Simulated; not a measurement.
**Naphthalene (C₁₀H₈): a spread of methods and bases**

How do the results and run time of naphthalene (C₁₀H₈) respond when the settings are drawn wide?

Program: an electronic-structure code, Gaussian basis. Level of theory: the settings change from run to run. These are calculated values, not measurements.

**Experimental background.**

Naphthalene (C₁₀H₈), the single molecule: measured energies and infrared bands

Q: How much energy does it take to ionise the molecule?
A: The ion signal at m/z = 128 sets in at 8.15 ± 0.05 eV when the energy of synchrotron photons is scanned [1]. The molecules were made from 1-indenyl and methyl radicals in a reactor at 1425 K and then expanded supersonically [1]. They were identified as naphthalene because a reference curve for that isomer reproduces the signal, and the onset agrees with the adiabatic ionisation energy which the paper quotes from earlier work [1].

Q: Where does the first electronic excitation begin?
A: The 0–0 band of S₁ ← S₀ was placed at 32028.18 cm⁻¹, or about 4.0 eV, by two-colour resonant ionisation in a supersonic argon beam [4]. It joins the lowest vibrational levels of the two states, so it is to be compared with an adiabatic energy that includes zero-point terms. The figure is roughly 10 cm⁻¹ above the usual gas-phase origin, which is about the size of the correction from air to vacuum wavelengths and may come from it.

Q: Which infrared bands does the cold, isolated molecule show?
A: Ion-dip spectroscopy of molecules cooled in an argon jet gives bands at 618.2, 782.7, 956.0, 1007.7, 1127.4, 1264.0 and 1387.9 cm⁻¹ [2]. The strongest, at 782.7 cm⁻¹, is the out-of-plane bend of all the C–H bonds, and the position is that of the middle component of a triplet [2]. Harmonic frequencies should lie above the measured ones, by roughly 1–3% for bands in this range and about 4% for C–H stretches.

Q: What changes when the molecule sits in water ice?
A: In porous amorphous ice deposited at 20 K, with one naphthalene to 60 waters, reflection-absorption spectra show bands at 798, 1011, 1130, 1213, 1250, 1271, 1390, 1512 and 1599 cm⁻¹ [3]. The band at 798 cm⁻¹ is probably the same bend that lies at 782.7 cm⁻¹ in the jet. The difference of about 15 cm⁻¹ may be due to the surrounding water, so the jet value is the better one for a free molecule.

Q: Are the C–H stretches seen in the ice?
A: Yes, at 3060 and 3072 cm⁻¹, together with a further band at 970 cm⁻¹ [3]. Broad absorption by the ice obscured this group at first, and the three bands were identified in difference spectra, as losses, once hydrogen atoms had consumed part of the naphthalene [3].

Sources

[1] "Molecular mass growth through ring expansion in polycyclic aromatic hydrocarbons via radical–radical reactions" (2019, doi:10.1038/s41467-019-11652-5)
[2] "Anharmonicity in the mid-infrared spectra of polycyclic aromatic hydrocarbons: Molecular beam spectroscopy and calculations" (2019, arXiv:1907.09351)
[3] "Penetration of Non-energetic Hydrogen Atoms into Amorphous Solid Water and their Reaction with Embedded Benzene and Naphthalene" (2022, arXiv:2205.15472)
[4] "High-resolution IR absorption spectroscopy of polycyclic aromatic hydrocarbons: the realm of anharmonicity" (2015, arXiv:1510.04948)

This is context; the session makes no direct comparison.

## 1. The relaxed structure

The structure was relaxed beforehand with PBE0-D4 in a triple-zeta def2 set.

SMILES `c1ccc2ccccc2c1`, 18 atoms, charge 0, spin multiplicity 1.

Atoms are counted from 1 here; the program's logs count them from 0.

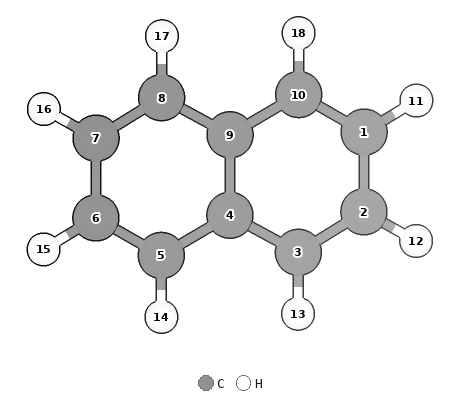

The structure; carbon grey, hydrogen white; atoms are numbered from 1 in the order of the file.

## 2. SPW92/6-31G

Options: multiplicity 3, a point charge of -1.00 e beside it, high accuracy.

in.yaml reads:

```yaml
crystal:
  periodic: [false, false, false]
  atoms:
    - {symbol: C, position_ang: [1.502410, -1.980217, 0.388687]}
    - {symbol: C, position_ang: [2.170066, -1.152280, -0.534408]}
    - {symbol: C, position_ang: [1.598671, 0.018506, -0.949266]}
    - {symbol: C, position_ang: [0.334871, 0.418474, -0.462972]}
    - {symbol: C, position_ang: [-0.281592, 1.621184, -0.871759]}
    - {symbol: C, position_ang: [-1.506575, 1.981473, -0.382937]}
    - {symbol: C, position_ang: [-2.174239, 1.153525, 0.540142]}
    - {symbol: C, position_ang: [-1.602843, -0.017260, 0.954999]}
    - {symbol: C, position_ang: [-0.339009, -0.417182, 0.468760]}
    - {symbol: C, position_ang: [0.277454, -1.619891, 0.877552]}
    - {symbol: H, position_ang: [1.965218, -2.906156, 0.710316]}
    - {symbol: H, position_ang: [3.140848, -1.448297, -0.915139]}
    - {symbol: H, position_ang: [2.110138, 0.658772, -1.660414]}
    - {symbol: H, position_ang: [0.235674, 2.256621, -1.583045]}
    - {symbol: H, position_ang: [-1.969409, 2.907391, -0.704595]}
    - {symbol: H, position_ang: [-3.145056, 1.449507, 0.920810]}
    - {symbol: H, position_ang: [-2.114342, -0.657574, 1.666081]}
    - {symbol: H, position_ang: [-0.239784, -2.255294, 1.588888]}
basis:
  gaussian: {orbitals: 6-31G, point_charges: [{charge: -1.00, position_ang: [7.853, -0.105, 0.629]}]}
magnetization: {spin_polarized: true, initial_magnetization: 2}
hamiltonian: {xc: {name: SPW92}}
accuracy: high
output: {forces: true}
```

Run with:

```console
> dft run in.yaml --threads 2 --pin off --events-out ev --progress --plain --max-ram 22528MiB --backend cpu
```

Log, cut to the lines that bear on the results:

```text
Functional definition: SPW92
  name "SPW92"
  cite "Dirac, Proc. Camb. Phil. Soc. 26, 376 (1930) doi:10.1017/S0305004100016108"
  cite "Slater, Phys. Rev. 81, 385 (1951) doi:10.1103/PhysRev.81.385"
  cite "Perdew & Wang, Phys. Rev. B 45, 13244 (1992) doi:10.1103/PhysRevB.45.13244"
[...]
2847 factors; integrals over basis functions are off by at most 5.0e-9 eV
[...]
mean field -10397.99856715 eV, -382.1193993263 hartree, gradient 6.7e-8 eV, S^2 2.004393; 5 other end points of the search recorded, 0 dependent functions left out
[...]
reference -10397.99857020 eV, -382.1193994381 hartree; 35, 33 occupied and 71, 73 virtual orbitals, 2847 factors
Total energy: -10397.99857020 eV, -382.1193994381 hartree
Atom 0 at     1.502410    -1.980217     0.388687 Å, force     2.985674     0.178173    -1.909577 eV/Å
Atom 1 at     2.170066    -1.152280    -0.534408 Å, force     0.409800    -3.155297     1.720906 eV/Å
Atom 2 at     1.598671     0.018506    -0.949266 Å, force    -1.302432     1.904866    -0.503296 eV/Å
Atom 3 at     0.334871     0.418474    -0.462972 Å, force     0.157223     0.181234    -0.192443 eV/Å
Atom 4 at    -0.281592     1.621184    -0.871759 Å, force     2.050871    -0.865083    -0.678189 eV/Å
Atom 5 at    -1.506575     1.981473    -0.382937 Å, force    -3.029358    -0.226313     1.918337 eV/Å
Atom 6 at    -2.174239     1.153525     0.540142 Å, force    -0.360272     3.106976    -1.786312 eV/Å
Atom 7 at    -1.602843    -0.017260     0.954999 Å, force     1.218917    -1.933305     0.506359 eV/Å
Atom 8 at    -0.339009    -0.417182     0.468760 Å, force    -0.176093    -0.174290     0.224877 eV/Å
Atom 9 at     0.277454    -1.619891     0.877552 Å, force    -2.013195     0.915604     0.578408 eV/Å
Atom 10 at     1.965218    -2.906156     0.710316 Å, force     0.264392    -0.326309     0.091431 eV/Å
Atom 11 at     3.140848    -1.448297    -0.915139 Å, force     0.407592    -0.127487    -0.058185 eV/Å
Atom 12 at     2.110138     0.658772    -1.660414 Å, force     0.197943     0.296394    -0.260193 eV/Å
Atom 13 at     0.235674     2.256621    -1.583045 Å, force     0.276725     0.218853    -0.284144 eV/Å
Atom 14 at    -1.969409     2.907391    -0.704595 Å, force    -0.239592     0.374419    -0.091768 eV/Å
Atom 15 at    -3.145056     1.449507     0.920810 Å, force    -0.401231     0.180867     0.125489 eV/Å
Atom 16 at    -2.114342    -0.657574     1.666081 Å, force    -0.160049    -0.312766     0.303762 eV/Å
Atom 17 at    -0.239784    -2.255294     1.588888 Å, force    -0.268226    -0.223301     0.315249 eV/Å
Dipole moment:     0.309802    -0.107097    -0.058328 e Å
```

Wall time 12 s (2 threads of AMD EPYC 7R13, shared host).

Largest force 3.617 eV/Å, dipole 1.60 D, ⟨S²⟩ 2.004.

## 3. SVWN5/6-31G*

Options: charge +1, multiplicity 2.

Edit in.yaml of step 2 so:

```diff
@@ -22,6 +22,6 @@
 basis:
-  gaussian: {orbitals: 6-31G, point_charges: [{charge: -1.00, position_ang: [7.853, -0.105, 0.629]}]}
-magnetization: {spin_polarized: true, initial_magnetization: 2}
-hamiltonian: {xc: {name: SPW92}}
-accuracy: high
+  gaussian: {orbitals: "6-31G*"}
+total_charge: 1
+magnetization: {spin_polarized: true, initial_magnetization: 1}
+hamiltonian: {xc: {name: SVWN5}}
 output: {forces: true}
```

The command is unchanged.

Log, cut to the lines that bear on the results:

```text
Functional definition: SVWN5
  name "SVWN5"
  cite "Dirac, Proc. Camb. Phil. Soc. 26, 376 (1930) doi:10.1017/S0305004100016108"
  cite "Slater, Phys. Rev. 81, 385 (1951) doi:10.1103/PhysRev.81.385"
  cite "Vosko, Wilk & Nusair, Can. J. Phys. 58, 1200 (1980) doi:10.1139/p80-159"
[...]
1974 factors; their error is unknown
[...]
mean field -10396.30063621 eV, -382.0570015150 hartree, gradient 2.3e-5 eV, S^2 0.752020; 3 other end points of the search recorded, 0 dependent functions left out
[...]
reference -10396.30066318 eV, -382.0570025062 hartree; 34, 33 occupied and 132, 133 virtual orbitals, 1974 factors
Total energy: -10396.30066318 eV, -382.0570025062 hartree
Atom 0 at     1.502410    -1.980217     0.388687 Å, force     1.365886     0.260510    -0.969367 eV/Å
Atom 1 at     2.170066    -1.152280    -0.534408 Å, force     0.004077    -1.428271     0.912844 eV/Å
[...]
Atom 8 at    -0.339009    -0.417182     0.468760 Å, force     0.057659     0.071375    -0.079635 eV/Å
Atom 9 at     0.277454    -1.619891     0.877552 Å, force    -1.080032     0.725828     0.169327 eV/Å
Atom 10 at     1.965218    -2.906156     0.710316 Å, force     0.210190    -0.385910     0.123893 eV/Å
Atom 11 at     3.140848    -1.448297    -0.915139 Å, force     0.407825    -0.140827    -0.149325 eV/Å
Atom 12 at     2.110138     0.658772    -1.660414 Å, force     0.237315     0.295035    -0.328481 eV/Å
Atom 13 at     0.235674     2.256621    -1.583045 Å, force     0.237968     0.294347    -0.328584 eV/Å
Atom 14 at    -1.969409     2.907391    -0.704595 Å, force    -0.210129     0.385883    -0.123845 eV/Å
Atom 15 at    -3.145056     1.449507     0.920810 Å, force    -0.407824     0.140826     0.149365 eV/Å
Atom 16 at    -2.114342    -0.657574     1.666081 Å, force    -0.237309    -0.295000     0.328506 eV/Å
Atom 17 at    -0.239784    -2.255294     1.588888 Å, force    -0.238018    -0.294383     0.328547 eV/Å
Dipole moment:    -0.000008    -0.000012    -0.000013 e Å
```

Wall time 5 s (2 threads of AMD EPYC 7R13, shared host).

Largest force 1.695 eV/Å, ⟨S²⟩ 0.752.

## 4. rPW86-PBE/cc-pVTZ-DK

Set apart from the defaults: atoms shaken by 0.08 Å, D4 dispersion, high accuracy.

in.yaml reads:

```yaml
crystal:
  periodic: [false, false, false]
  atoms:
    - {symbol: C, position_ang: [1.530519, -2.019002, 0.421604]}
    - {symbol: C, position_ang: [2.120991, -1.070443, -0.465594]}
    - {symbol: C, position_ang: [1.630845, -0.091003, -1.062489]}
    - {symbol: C, position_ang: [0.447107, 0.469459, -0.611953]}
    - {symbol: C, position_ang: [-0.152205, 1.643067, -0.861527]}
    - {symbol: C, position_ang: [-1.542789, 1.995975, -0.366550]}
    - {symbol: C, position_ang: [-2.221826, 1.042820, 0.601983]}
    - {symbol: C, position_ang: [-1.623626, 0.040688, 0.875840]}
    - {symbol: C, position_ang: [-0.261176, -0.310766, 0.620631]}
    - {symbol: C, position_ang: [0.400919, -1.648791, 1.047065]}
    - {symbol: H, position_ang: [1.770594, -3.049083, 0.614685]}
    - {symbol: H, position_ang: [3.039124, -1.545544, -0.895716]}
    - {symbol: H, position_ang: [2.066913, 0.566871, -1.754022]}
    - {symbol: H, position_ang: [0.253844, 2.329382, -1.690812]}
    - {symbol: H, position_ang: [-2.006496, 2.822745, -0.773864]}
    - {symbol: H, position_ang: [-3.153446, 1.429393, 0.836000]}
    - {symbol: H, position_ang: [-1.970942, -0.681631, 1.562291]}
    - {symbol: H, position_ang: [-0.171471, -2.234854, 1.655313]}
basis:
  gaussian: {orbitals: cc-pVTZ-DK}
hamiltonian: {xc: {name: rPW86-PBE}, dispersion: d4}
accuracy: high
```

Run with:

```console
> dft run in.yaml --threads 2 --pin off --events-out ev --progress --plain --max-ram 22528MiB --backend cuda --devices 0, --max-vram 18GiB
```

Log:

```text
Functional definition: rPW86-PBE
  name "rPW86-PBE"
  cite "Murray, Lee & Langreth, J. Chem. Theory Comput. 5, 2754 (2009) doi:10.1021/ct900365q"
  cite "Perdew, Burke & Ernzerhof, Phys. Rev. Lett. 77, 3865 (1996) doi:10.1103/PhysRevLett.77.3865"
  parent pbe
  exchange = rpw86_x
  correlation = pbe_c
7514 factors; integrals over basis functions are off by at most 8.2e-8 eV
mean field evaluation 1: about -10505.4763 eV, gradient 9.6e1 eV
mean field evaluation 2: about -10478.3090 eV, gradient 1.4e2 eV
mean field evaluation 4: about -10526.9837 eV, gradient 2.1e1 eV
mean field evaluation 8: about -10528.1210 eV, gradient 1.0e0 eV
mean field evaluation 16: about -10528.1115 eV, gradient 3.0e-3 eV
mean field -10528.11154815 eV, -386.9009631841 hartree, gradient 8.2e-9 eV, S^2 0.000000; 0 other end points of the search recorded, 0 dependent functions left out
reference -10528.11156517 eV, -386.9009638098 hartree; 34, 34 occupied and 378, 378 virtual orbitals, 7514 factors
Total energy: -10528.77642844 eV, -386.9253970844 hartree
Relativity: scalar
```

Run time: 14 s. Hardware: 1 × H100 (card shared with other runs) with 2 threads of AMD EPYC 7R13, shared host; peak host memory 1.9 GiB.

## 5. B97M-V/def2-SVPD

Set apart from the defaults: a grid of angular degree 11.

in.yaml reads:

```yaml
crystal:
  periodic: [false, false, false]
  atoms:
    - {symbol: C, position_ang: [1.502410, -1.980217, 0.388687]}
    - {symbol: C, position_ang: [2.170066, -1.152280, -0.534408]}
    - {symbol: C, position_ang: [1.598671, 0.018506, -0.949266]}
    - {symbol: C, position_ang: [0.334871, 0.418474, -0.462972]}
    - {symbol: C, position_ang: [-0.281592, 1.621184, -0.871759]}
    - {symbol: C, position_ang: [-1.506575, 1.981473, -0.382937]}
    - {symbol: C, position_ang: [-2.174239, 1.153525, 0.540142]}
    - {symbol: C, position_ang: [-1.602843, -0.017260, 0.954999]}
    - {symbol: C, position_ang: [-0.339009, -0.417182, 0.468760]}
    - {symbol: C, position_ang: [0.277454, -1.619891, 0.877552]}
    - {symbol: H, position_ang: [1.965218, -2.906156, 0.710316]}
    - {symbol: H, position_ang: [3.140848, -1.448297, -0.915139]}
    - {symbol: H, position_ang: [2.110138, 0.658772, -1.660414]}
    - {symbol: H, position_ang: [0.235674, 2.256621, -1.583045]}
    - {symbol: H, position_ang: [-1.969409, 2.907391, -0.704595]}
    - {symbol: H, position_ang: [-3.145056, 1.449507, 0.920810]}
    - {symbol: H, position_ang: [-2.114342, -0.657574, 1.666081]}
    - {symbol: H, position_ang: [-0.239784, -2.255294, 1.588888]}
basis:
  gaussian: {orbitals: def2-SVPD, final_grid: {core_spheres: 5, valence_spheres: 4, degree: 11}}
hamiltonian: {xc: {name: B97M-V}}
output: {forces: true}
```

Run with:

```console
> dft run in.yaml --threads 2 --pin off --events-out ev --progress --plain --max-ram 22528MiB --backend cpu
```

Log, cut to the lines that bear on the results:

```text
Functional definition: B97M-V
  name "B97M-V"
  cite "Mardirossian & Head-Gordon, J. Chem. Phys. 142, 074111 (2015) doi:10.1063/1.4907719"
  cite "Becke, J. Chem. Phys. 107, 8554 (1997) doi:10.1063/1.475007"
  cite "Vydrov & Van Voorhis, J. Chem. Phys. 133, 244103 (2010) doi:10.1063/1.3521275"
  # Of w^i u^j: cxij and so on, Table III.
[...]
  gx(w, u) = cx00 + cx01*u + cx02*u^2 + (cx10 + cx11*u)*w
  gss(w, u) = css00 + css02*u^2 + css10*w + (css32*w^3 + css42*w^4)*u^2
  gos(w, u) = cos00 + cos01*u + cos03*u^3 + cos10*w + cos32*w^3*u^2
[...]
      + integral(e_c_pw_mod_opposite_spin*gos(b97_w_opposite, b97_u_opposite)) + vv10(b, c)
2202 factors; their error is unknown
[...]
mean field -10493.77672916 eV, -385.6391818592 hartree, gradient 3.1e-5 eV, S^2 0.000000; 0 other end points of the search recorded, 0 dependent functions left out
[...]
Atom 8 at    -0.339009    -0.417182     0.468760 Å, force    -0.188979    -0.234485     0.261464 eV/Å
Atom 9 at     0.277454    -1.619891     0.877552 Å, force    -0.064431     0.267620    -0.133834 eV/Å
Atom 10 at     1.965218    -2.906156     0.710316 Å, force    -0.080130    -0.051346     0.080043 eV/Å
Atom 11 at     3.140848    -1.448297    -0.915139 Å, force     0.034219     0.090461    -0.078158 eV/Å
Atom 12 at     2.110138     0.658772    -1.660414 Å, force     0.103622     0.100078    -0.124733 eV/Å
Atom 13 at     0.235674     2.256621    -1.583045 Å, force     0.076314     0.123047    -0.123840 eV/Å
Atom 14 at    -1.969409     2.907391    -0.704595 Å, force     0.080195     0.051333    -0.079973 eV/Å
Atom 15 at    -3.145056     1.449507     0.920810 Å, force    -0.034259    -0.090501     0.078129 eV/Å
Atom 16 at    -2.114342    -0.657574     1.666081 Å, force    -0.103561    -0.099956     0.124872 eV/Å
Atom 17 at    -0.239784    -2.255294     1.588888 Å, force    -0.076418    -0.123150     0.123699 eV/Å
Dipole moment:    -0.000009    -0.000008    -0.000012 e Å
```

It took 13 s on 2 threads of AMD EPYC 7R13, shared host.

Largest force 0.399 eV/Å, dipole 0.00 D.

## 6. B97M-V/def2-TZVPD

This run has unrestricted orbitals, density fitting with cc-pVTZ-jkfit, relativity set to scalar, the search for lower states set to off.

Edit in.yaml of step 5 so:

```diff
@@ -22,4 +22,5 @@
 basis:
-  gaussian: {orbitals: def2-SVPD, final_grid: {core_spheres: 5, valence_spheres: 4, degree: 11}}
-hamiltonian: {xc: {name: B97M-V}}
-output: {forces: true}
+  gaussian: {orbitals: def2-TZVPD, fitting: {mean_field: cc-pVTZ-jkfit}}
+magnetization: {spin_polarized: true, initial_magnetization: 0}
+hamiltonian: {xc: {name: B97M-V}, pseudopotentials: {relativity: scalar}}
+scf: {lower_state_search: off}
```

Run with:

```console
> dft run in.yaml --threads 2 --pin off --events-out ev --progress --plain --max-ram 22528MiB --backend cuda --devices 0, --max-vram 18GiB
```

Log, cut to the lines that bear on the results:

```text
Functional definition: B97M-V
  name "B97M-V"
  cite "Mardirossian & Head-Gordon, J. Chem. Phys. 142, 074111 (2015) doi:10.1063/1.4907719"
  cite "Becke, J. Chem. Phys. 107, 8554 (1997) doi:10.1063/1.475007"
  cite "Vydrov & Van Voorhis, J. Chem. Phys. 133, 244103 (2010) doi:10.1063/1.3521275"
  # Of w^i u^j: cxij and so on, Table III.
[...]
  gx(w, u) = cx00 + cx01*u + cx02*u^2 + (cx10 + cx11*u)*w
  gss(w, u) = css00 + css02*u^2 + css10*w + (css32*w^3 + css42*w^4)*u^2
  gos(w, u) = cos00 + cos01*u + cos03*u^3 + cos10*w + cos32*w^3*u^2
[...]
      + integral(e_c_pw_mod_opposite_spin*gos(b97_w_opposite, b97_u_opposite)) + vv10(b, c)
[...]
1030 factors; integrals over basis functions are off by at most 3.1e-1 eV
[...]
mean field -10508.98549066 eV, -386.1980935357 hartree, gradient 5.1e-6 eV, S^2 0.000000; 0 other end points of the search recorded, 0 dependent functions left out
reference -10508.98557469 eV, -386.1980966235 hartree; 34, 34 occupied and 408, 408 virtual orbitals, 1030 factors
Total energy: -10508.98557469 eV, -386.1980966235 hartree
Relativity: scalar
Checks for a lower state left out: stability, starts, cluster_reference, orbital_swaps, neighbouring_geometries, increment
```

Run time: 6 s. Hardware: 1 × H100 (card shared with other runs) with 2 threads of AMD EPYC 7R13, shared host.

⟨S²⟩ 0.000.

[end of part 1 of 2]
